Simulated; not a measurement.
# Ta₂Cd₂O₇: crystal structure

Ta₂Cd₂O₇ (space group Fd3̄m, No. 227); a = 10.320 Å. Cell and atoms were relaxed with PBEsol with D3(BJ) dispersion.

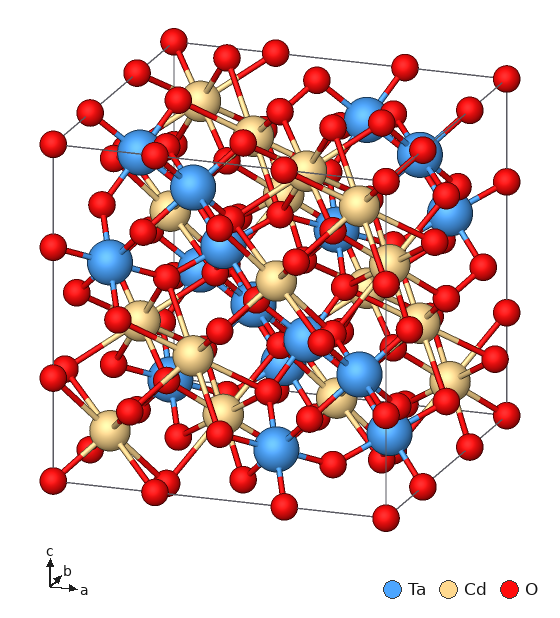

Thin lines mark the conventional cell. Atoms beyond the cell are drawn where they complete the neighbours of those inside.

**How many O atoms surround each Ta, and how are they arranged?** Six O, at the corners of an octahedron, 1.96 Å away.

**How many O atoms surround each Cd, and how far away?** Eight O, two at 2.23 Å and six at 2.61 Å.

Measured cost: 27 s on 8 threads of Arm Neoverse V2, shared host (cell relaxation, PBEsol+D3(BJ), Ta2Cd2O7, 22 atoms, k-mesh 4×4×4, cutoff 420 eV).
